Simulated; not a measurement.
# WSeS (slab): what the fields show

The calculation's input:

```
crystal:
  lattice:
    - [3.05, 0.0, 0.0]
    - [-1.525, 2.6413774815, 0.0]
    - [0.0, 0.0, 32.518918586]
  atoms:
    - { symbol: Se, position: [0.6666666667, 0.3333333333, 0.4481445882] }
    - { symbol: W, position: [0.3333333333, 0.6666666667, 0.5027990146] }
    - { symbol: S, position: [0.6666666667, 0.3333333333, 0.5518688246] }
  periodic: [true, true, false]
basis:
  ecutwfc: 420
kpoints:
  mp_grid: { grid: [12, 12, 1] }
hamiltonian:
  xc: pbe
  dispersion: d3bj
scf:
  occupations: { method: gaussian, width: 0.02 }
output:
  forces: true
  stress: true
  eigenvalues: true
  write_density: true
  write_potential: true
  elf: true
  volumetric_format: npy
```

Command:

```sh
dft run input.yaml --threads 1 --pin off --max-ram 3072MiB --backend cpu --events-out ev --progress --plain --runs-dir out
```

All numbers below come from DFT PBE+D3(BJ), scalar-relativistic, plane waves, PAW.

In a PAW calculation such maps are meaningful between the atoms, not at the nuclei.

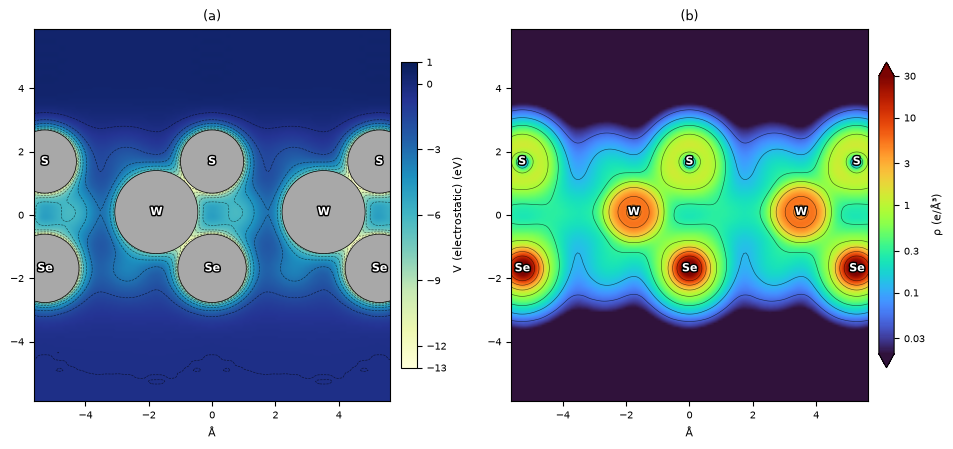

Figure 1. (a) electrostatic potential (local pseudopotential plus Hartree) felt by an electron; (b) valence pseudo-density on the (110) plane of the calculation cell, a cut from vacuum to vacuum. Grey discs cover the atomic cores in the potential map.

**What does the map show?**

Atoms in the plane: Se, W and S.
W–S (2.38 Å): the density is about 0.66 e/Å³ at the midpoint.
W–Se (2.50 Å): the density is about 0.58 e/Å³ at the midpoint.
The density dies away to nearly zero in the vacuum.

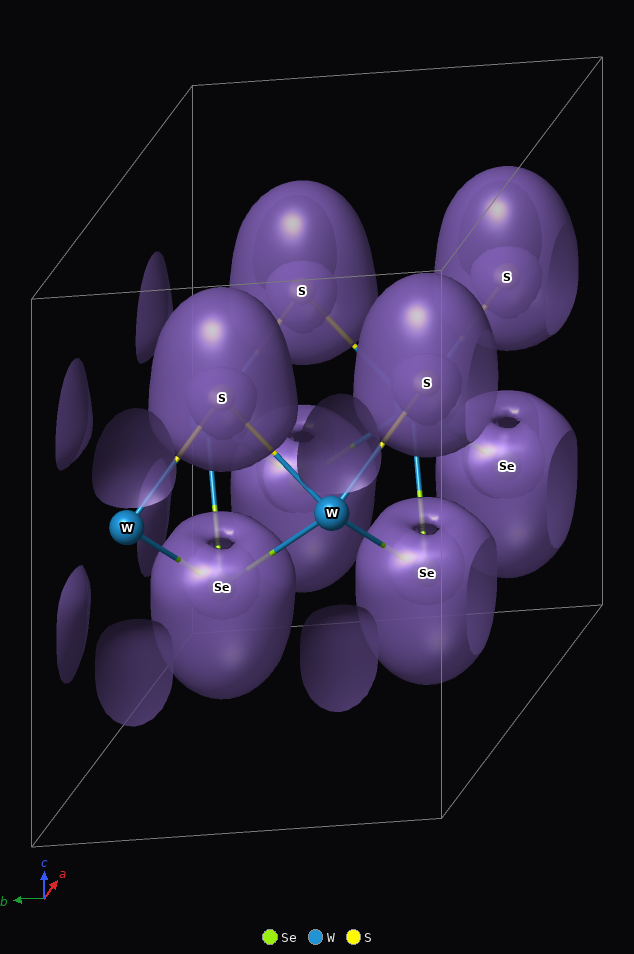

Figure 2. Isosurface of the electron localisation function at 0.65 (purple), seen at an oblique angle. Only the valence region is drawn (cores and ρ < 0.01 e/Å³ removed). Sticks mark near contacts.

**Identify the bonds, lone pairs and shells in this picture.**

At this value the surface marks out one region wrapped around S (its valence shell) and one region wrapped around Se (its valence shell), counted in one cell of 3 atoms. Counts are for one cell; the picture repeats the cell along the surface. Along the contacts the grid gives the following. W–S (2.38 Å): the ELF peaks at about 0.85 in the valence shell of S, 0.8 Å from its nucleus, and is about 0.45 at the midpoint. W–Se (2.50 Å): the ELF is about 0.50 at the midpoint.

**Does the calculation make it a metal, or give it a gap?**

It is gapped, with a Kohn–Sham gap of 1.5 eV on the k-point mesh, an upper bound to the gap of this method.

Time and hardware: the PBE+D3(BJ) single point behind this (3 atoms in its input) took 20 s on one thread of Intel Xeon Platinum 8259CL (Skylake/Cascade Lake), with a peak memory of 0.54 GiB. The host was shared with other jobs. The program was a development build.
